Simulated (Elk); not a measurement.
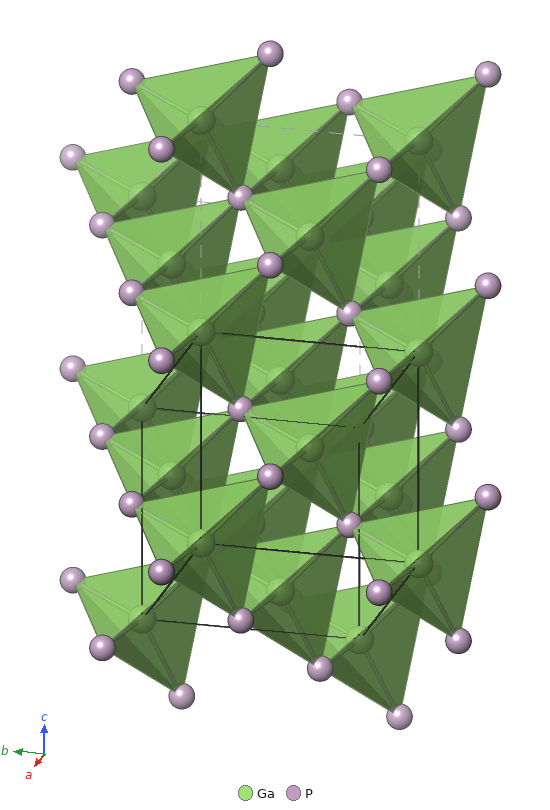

The image is a polyhedral drawing of a crystal, viewed from a general direction. The conventional unit cell (solid box) is repeated to 1×1×2 cells. Some neighbours outside the box are added. Cell: a = 5.451 Å, b = 5.451 Å, c = 5.451 Å, α = 90.00°, β = 90.00°, γ = 90.00°.

- This is GaP.
- Its lattice is face-centred cubic, its space group F-43m (No. 216).
- The arrangement is known as zinc blende (sphalerite type).
- One cell contains 4 Ga, 4 P, 8 atoms in all.
- The polyhedra are GaP4 tetrahedra; they share corners.
- The coordination shell of Ga holds four P in a tetrahedral arrangement at about 2.4 Å. Around each P lie four Ga in a tetrahedral arrangement at about 2.4 Å.
- The bonds build a three-dimensional framework.

Its origin is a structure as deposited in the Crystallography Open Database. Earlier steps of the study may have refined or changed the cell and positions. It was run through Elk as a DFT input.

The Elk run behind this (2 atoms in its input) took 2 min of wall time on one thread (processor not recorded).
